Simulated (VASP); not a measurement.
# YNiC2: cell size against the level of theory, part 5 of 8

How close do the usual functionals, with and without dispersion, come to the cell of YNiC2? The start is a computed cell from the Materials Project.

VASP 6.6.1, plane waves and PAW; the level of theory is named at each step.

Still holding for the runs below: The k-mesh is coarse for a metal.

So far. Step 5 (Magnetic order: antiferromagnetic, q = (1/2, 1/2, 0)): The energy lies -0.3 meV an atom from the first pattern, a difference of sampling, since both runs hold the same state. The moments fall under 0.1 μB, and the mesh shows no gap. Step 6 (The orders side by side): All patterns lost their moments. Runs that ended non-magnetic differ by up to 1.2 meV an atom among themselves, which is the error from the unlike meshes of the cells. The session goes on with moments started at or near zero.

### Step 7. Relaxation with LDA

This step: LDA, zero-moment start; plane waves and PAW (Y_sv, Ni, C) (VASP 6.6.1).

System of this step: YNiC2. Symmetry: Amm2, No. 38, orthorhombic system. The conventional cell has a = 3.611 Å, b = 4.486 Å, c = 5.982 Å, α = 90.00°, β = 90.00°, γ = 90.00°. Nearest to Y lie 8 C at 2.64 to 2.67 Å and 6 Ni at 2.95 Å. Ni has 4 C at 1.93 to 1.98 Å and 6 Y at 2.95 Å nearest. Nearest to C lie 1 C at 1.37 Å and 2 Ni at 1.93 to 1.98 Å and 4 Y at 2.64 to 2.67 Å. Farther neighbours are not listed.

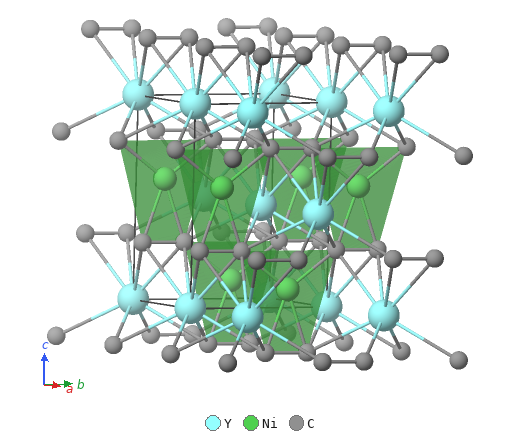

The cell of this step (yttrium teal, nickel green, carbon grey). 2×1×1 conventional cells are drawn. Some periodic images of atoms are drawn too.

Properties are meant for the cell that this level of theory prefers, so cell and atoms are relaxed first (ISIF = 3) until forces and stress are small; EDIFFG sets the threshold.

Input file INCAR:

```
SYSTEM = YNiC2
PREC = Accurate
ENCUT = 560
EDIFF = 1E-06
NELM = 100
ISMEAR = -1
SIGMA = 0.05
LREAL = .FALSE.
ALGO = Normal
GGA = CA
NBANDS = 22
ISPIN = 2
MAGMOM = 0 -0 0 0
LASPH = .TRUE.
LMAXMIX = 4
LORBIT = 11
LWAVE = .FALSE.
LCHARG = .FALSE.
KPAR = 8
IBRION = 2
NSW = 60
ISIF = 3
EDIFFG = -0.01
```

Input file POSCAR:

```
YNiC2
1.0
    3.6105177600      0.0000000000      0.0000000000
    0.0000000000      2.2427958100      2.9912346600
    0.0000000000     -2.2427958100      2.9912346600
Y Ni C
1 1 2
Direct
    0.0000000000      0.0031364700      0.0031364700
    0.5000000000      0.6134320900      0.6134320900
    0.5000000000      0.4558403800      0.1505910600
    0.5000000000      0.1505910600      0.4558403800
```

Input file KPOINTS:

```
Automatic mesh
0
Gamma
6 6 6
0 0 0
```

PAW data sets: Y_sv, Ni and C (PBE family, release 64).

Run with:

```sh
mpirun -np 8 vasp_std
```

Output:

```text
[banner, memory and clock lines left out]
running    8 mpi-ranks, on    1 nodes
 distrk:  each k-point on    1 cores,    8 groups
 distr:  one band on    1 cores,    1 groups

 POSCAR found type information on POSCAR Y NiC
 POSCAR found :  3 types and       4 ions
 [... a notice as in an earlier step ...]

 [... a notice as in an earlier step ...]

 LDA part: xc-table for (Slater(with rela. corr.)+CA(PZ))
 , standard interpolation
 POSCAR, INCAR and KPOINTS ok, starting setup
 FFT: planning ... GRIDC
 FFT: planning ... GRID_SOFT
 FFT: planning ... GRID
 WAVECAR not read
 entering main loop
       N       E                     dE             d eps       ncg     rms          rms(c)
DAV:   1     0.177022286928E+03    0.17702E+03   -0.14618E+04  4576   0.153E+03
DAV:   2    -0.251363296132E+02   -0.20216E+03   -0.18988E+03  4914   0.345E+02
DAV:   3    -0.414127422167E+02   -0.16276E+02   -0.15765E+02  5714   0.929E+01
DAV:   4    -0.421440152435E+02   -0.73127E+00   -0.72863E+00  6292   0.181E+01
DAV:   5    -0.421677542271E+02   -0.23739E-01   -0.23725E-01  6172   0.303E+00    0.390E+01
DAV:   6    -0.494891302921E+02   -0.73214E+01   -0.20102E+02  5826   0.164E+02    0.422E+01
DAV:   7    -0.357038724932E+02    0.13785E+02   -0.31936E+01  5522   0.101E+02    0.187E+01
DAV:   8    -0.358741890118E+02   -0.17032E+00   -0.11428E+01  7384   0.397E+01    0.164E+01
DAV:   9    -0.357431553220E+02    0.13103E+00   -0.64590E+00  6086   0.316E+01    0.530E+00
DAV:  10    -0.355436600802E+02    0.19950E+00   -0.71184E-01  6730   0.119E+01    0.199E+00
DAV:  11    -0.355339657363E+02    0.96943E-02   -0.67534E-02  6882   0.259E+00    0.106E+00
DAV:  12    -0.355327447423E+02    0.12210E-02   -0.75493E-03  7236   0.884E-01    0.265E-01
DAV:  13    -0.355327426879E+02    0.20544E-05   -0.38624E-04  5566   0.149E-01    0.368E-01
DAV:  14    -0.355325398366E+02    0.20285E-03   -0.72095E-04  6496   0.344E-01    0.124E-01
DAV:  15    -0.355325349779E+02    0.48587E-05   -0.34761E-05  6362   0.411E-02    0.655E-02
DAV:  16    -0.355325367676E+02   -0.17897E-05   -0.47962E-06  5474   0.183E-02    0.567E-02
DAV:  17    -0.355325320489E+02    0.47187E-05   -0.17659E-05  4422   0.538E-02    0.658E-03
DAV:  18    -0.355325321250E+02   -0.76137E-07   -0.77914E-07  2390   0.697E-03
   1 F= -.35532532E+02 E0= -.35526104E+02  d E =-.355325E+02  mag=     0.0000
 curvature:   0.00 expect dE= 0.000E+00 dE for cont linesearch  0.000E+00
 trial: gam= 0.00000 g(F)=  0.919E-03 g(S)=  0.192E+00 ort = 0.000E+00 (trialstep = 0.100E+01)
 search vector abs. value=  0.193E+00
 bond charge predicted
       N       E                     dE             d eps       ncg     rms          rms(c)
DAV:   1    -0.380702896909E+02   -0.25378E+01   -0.34477E+01  5928   0.707E+01    0.185E+01
DAV:   2    -0.431750397462E+02   -0.51048E+01   -0.84786E+01  6008   0.128E+02    0.265E+01
DAV:   3    -0.356096798578E+02    0.75654E+01   -0.18290E+01  5260   0.897E+01    0.466E+00
DAV:   4    -0.355413917602E+02    0.68288E-01   -0.38760E+00  7268   0.202E+01    0.351E+00
DAV:   5    -0.354951884356E+02    0.46203E-01   -0.53243E-01  7092   0.801E+00    0.266E+00
DAV:   6    -0.354988276679E+02   -0.36392E-02   -0.22525E-02  5764   0.108E+00    0.260E+00
DAV:   7    -0.355116138421E+02   -0.12786E-01   -0.16623E-02  6736   0.714E-01    0.718E-01
DAV:   8    -0.355112635195E+02    0.35032E-03   -0.79987E-03  8272   0.557E-01    0.107E+00
DAV:   9    -0.355108886315E+02    0.37489E-03   -0.20019E-03  6340   0.491E-01    0.431E-01
DAV:  10    -0.355106730063E+02    0.21563E-03   -0.86593E-04  7600   0.356E-01    0.132E-01
DAV:  11    -0.355107394923E+02   -0.66486E-04   -0.44795E-04  8712   0.208E-01    0.117E-01
DAV:  12    -0.355107385199E+02    0.97248E-06   -0.42023E-05  5508   0.548E-02    0.234E-02
DAV:  13    -0.355107385060E+02    0.13897E-07   -0.32539E-06  5312   0.174E-02
   2 F= -.35510739E+02 E0= -.35504778E+02  d E =0.217936E-01  mag=    -0.0000
[... from here on, the cycles between the ionic steps are left out ...]
   3 F= -.35578602E+02 E0= -.35572450E+02  d E =-.460698E-01  mag=     0.0000
   4 F= -.35552948E+02 E0= -.35547054E+02  d E =0.256536E-01  mag=    -0.0000
   5 F= -.35585858E+02 E0= -.35579793E+02  d E =-.725651E-02  mag=     0.0000
   6 F= -.35588763E+02 E0= -.35582937E+02  d E =-.290494E-02  mag=     0.0000
   7 F= -.35588978E+02 E0= -.35583213E+02  d E =-.312005E-02  mag=    -0.0000
   8 F= -.35588982E+02 E0= -.35583230E+02  d E =-.312378E-02  mag=    -0.0000
   9 F= -.35589178E+02 E0= -.35583421E+02  d E =-.195904E-03  mag=     0.0000
  10 F= -.35589188E+02 E0= -.35583432E+02  d E =-.205598E-03  mag=     0.0000
  11 F= -.35589146E+02 E0= -.35583378E+02  d E =0.418889E-04  mag=     0.0000
  12 F= -.35589202E+02 E0= -.35583442E+02  d E =-.146053E-04  mag=     0.0000
  13 F= -.35589202E+02 E0= -.35583442E+02  d E =-.145484E-04  mag=     0.0000
  14 F= -.35589202E+02 E0= -.35583442E+02  d E =-.146062E-04  mag=    -0.0000
  15 F= -.35589202E+02 E0= -.35583442E+02  d E =-.146112E-04  mag=     0.0000
 curvature:  -0.18 expect dE=-0.259E-05 dE for cont linesearch -0.410E-09
 trial: gam= 0.12711 g(F)=  0.114E-04 g(S)=  0.289E-05 ort = 0.533E-06 (trialstep = 0.692E+00)
 search vector abs. value=  0.165E-04
 bond charge predicted
       N       E                     dE             d eps       ncg     rms          rms(c)
DAV:   1    -0.355892108234E+02   -0.84458E-05   -0.58372E-04  4600   0.194E-01    0.222E-02
DAV:   2    -0.355892113088E+02   -0.48535E-06   -0.31394E-05  5756   0.490E-02    0.132E-02
DAV:   3    -0.355892113674E+02   -0.58683E-07   -0.11878E-05  4592   0.489E-02    0.124E-02
DAV:   4    -0.355892100018E+02    0.13657E-05   -0.70985E-06  3324   0.390E-02    0.208E-03
DAV:   5    -0.355892100110E+02   -0.92159E-08   -0.37655E-07  2288   0.629E-03
  16 F= -.35589210E+02 E0= -.35583448E+02  d E =-.762409E-05  mag=     0.0000
 trial-energy change:   -0.000008  1 .order   -0.000008   -0.000010   -0.000006
 step:   1.6212(harm=  1.6212)  dis= 0.00053  next Energy=   -35.589214 (dE=-0.117E-04)
 reached required accuracy - stopping structural energy minimisation
```

Wall time 2.4 min (8 MPI ranks of AMD EPYC 7R43, shared host); peak memory 2 GiB; 19 min of CPU time.

OUTCAR, selected parts (step 7):

```text
   k-points           NKPTS =     52   k-points in BZ     NKDIM =     52   number of bands    NBANDS=     22

   ENCUT  =  560.0 eV  41.16 Ry    6.42 a.u.   6.97  7.21  7.21*2*pi/ulx,y,z

   NELECT =      29.0000    total number of electrons

 E-fermi :   7.0529

 spin component 1
 k-point     1 :       0.0000    0.0000    0.0000
  band No.  band energies     occupation
    ...
     10       3.3255      1.00000
     11       4.2125      1.00000
     12       4.5818      1.00000
     13       4.8386      1.00000
     14       5.7300      1.00000
     15       7.4110      0.00077
     16       7.4991      0.00013
     17       8.9422      0.00000
     18      10.7587      0.00000
     19      10.9519      0.00000
    ...

 k-point     2 :       0.1667    0.0000    0.0000
  band No.  band energies     occupation
    ...
     10       4.0622      1.00000
     11       4.1240      1.00000
     12       4.5025      1.00000
     13       4.5925      1.00000
     14       5.8724      1.00000
     15       7.1970      0.05309
     16       7.9240      0.00000
     17       8.2029      0.00000
     18       9.9579      0.00000
     19      11.6306      0.00000
    ...

  Total       -0.0052520     -0.0116716      0.0011687      0.0000000      0.0000000      0.0000000
  in kB       -0.1822490     -0.4050120      0.0405534      0.0000000      0.0000000      0.0000000
  external PRESSURE =      -0.1822359 kB  Pullay stress =       0.0000000 kB

 POSITION                                       TOTAL-FORCE (eV/Angst)
 -----------------------------------------------------------------------------------
      0.00000      0.00000      0.01773         0.000000      0.000000     -0.006364
      1.75994      0.00000      3.61450         0.000000      0.000000     -0.001559
      1.75994      0.68292      1.78449         0.000000     -0.001212      0.003962
      1.75994     -0.68292      1.78449         0.000000      0.001212      0.003962
 -----------------------------------------------------------------------------------
    total drift:                                0.000000     -0.000000     -0.000380

  FREE ENERGIE OF THE ION-ELECTRON SYSTEM (eV)
  ---------------------------------------------------
  free  energy   TOTEN  =       -35.5892100110 eV

  energy  without entropy=      -35.5776866432  energy(sigma->0) =      -35.58344833

 reached required accuracy - stopping structural energy minimisation

 magnetization (x)
# of ion       s       p       d       f       tot
--------------------------------------------------
    1       -0.000   0.000  -0.000  -0.000  -0.000
    2        0.000   0.000   0.000   0.000   0.000
    3        0.000   0.000   0.000   0.000   0.000
    4        0.000   0.000   0.000   0.000   0.000
--------------------------------------------------
tot         -0.000   0.000  -0.000  -0.000  -0.000

[... 4 parts as in an earlier step ...]

[... 11 further parts left out ...]
```

CONTCAR:

```
YNiC2
   1.00000000000000
     3.5198780130915610    0.0000000000000000    0.0000000000000000
     0.0000000000000000    2.2277443893868765    2.9440736022885274
     0.0000000000000000   -2.2277443893868765    2.9440736022885274
  Y               Ni              C
     1     1     2
Direct
     0.0000000000000000    0.0030116024221054    0.0030116024221054
     0.5000000000000000    0.6138595416207566    0.6138595416207566
     0.5000000000000000    0.4563409201626755    0.1497879357944613
     0.5000000000000000    0.1497879357944613    0.4563409201626755
```

This run allows spin, but its moments start at zero, where symmetry between the spins tends to hold them, although Ni can carry a moment. Its electron count is odd, so without a moment it is a metal by construction. The run keeps the 4 symmetry operations of its start, so it cannot find a distortion of lower symmetry.

Relaxation path:

```tsv
step	energy less that of the first step (eV)	largest force (eV/Å)	pressure (GPa)	volume (Å³)
1	0.0000	0.0888	-7.60	48.44
2	0.0218	1.4689	10.53	44.53
3	-0.0461	0.5973	-0.17	46.61
4	-0.0204	1.5141	0.96	45.63
5	-0.0533	0.1336	0.02	46.30
6	-0.0562	0.0515	0.04	46.21
7	-0.0564	0.0591	-0.05	46.18
8	-0.0564	0.0660	0.00	46.17
9	-0.0566	0.0422	0.05	46.17
10	-0.0567	0.0295	0.03	46.17
11	-0.0566	0.0672	-0.09	46.18
12	-0.0567	0.0107	-0.06	46.17
13	-0.0567	0.0109	-0.01	46.17
14	-0.0567	0.0106	0.02	46.17
15	-0.0567	0.0104	0.00	46.17
16	-0.0567	0.0064	-0.02	46.17
```

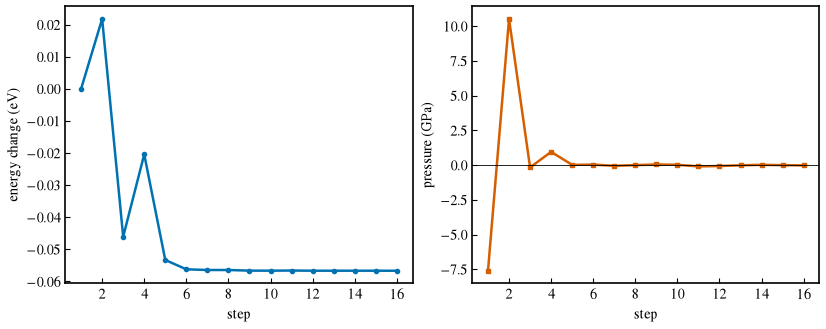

Energy and pressure along the relaxation.

```tsv
conventional cell, symmetrised	before	after	change
a (Å)	3.611	3.520	-2.5 %
b (Å)	4.486	4.455	-0.7 %
c (Å)	5.982	5.888	-1.6 %
volume (Å³/atom)	12.11	11.54	-4.7 %
```

Final coordinates:

```xyz
4
Lattice="3.5199 0.0000 0.0000 0.0000 2.2277 2.9441 0.0000 -2.2277 2.9441" Properties=species:S:1:pos:R:3 pbc="T T T"
Y     0.0000    0.0000    0.0177
Ni    1.7599    0.0000    3.6145
C     1.7599    0.6829    1.7845
C     1.7599   -0.6829    1.7845
```

Numbers from this step:

* electrons: 29
* bands: 22
* irreducible k-points: 52
* symmetry operations: 4
* free energy (TOTEN): -35.59 eV
* energy at zero smearing: -35.58 eV
* Fermi energy: 7.053 eV
* pressure: -0.01822 GPa
* SCF cycles over all ionic steps: 111

It ends with a largest force of 0.006 eV/Å and a pressure of -0.02 GPa. The conventional cell has a = 3.520, b = 4.455 and c = 5.888 Å.

[end of part 5 of 8]

[Lines on the potential files, build, host, timing and source positions are cut from VASP's logs without a mark.]

[Logs are printed without paths, hosts, clocks, repeated set-up lines and the standing remarks that a program may print on its own settings, such as how far it seeks lower states.]

[Hosts, paths, dates, database ids (printed as entryN), source tags and the programs' standing remarks are cut or masked in the printed files.]

[A measured line is paired with the nearest computed mode of its activity, which favours agreement.]

[In band tables of VASP the shares of atoms and orbitals are scaled to a sum of 1 inside the atoms' spheres.]
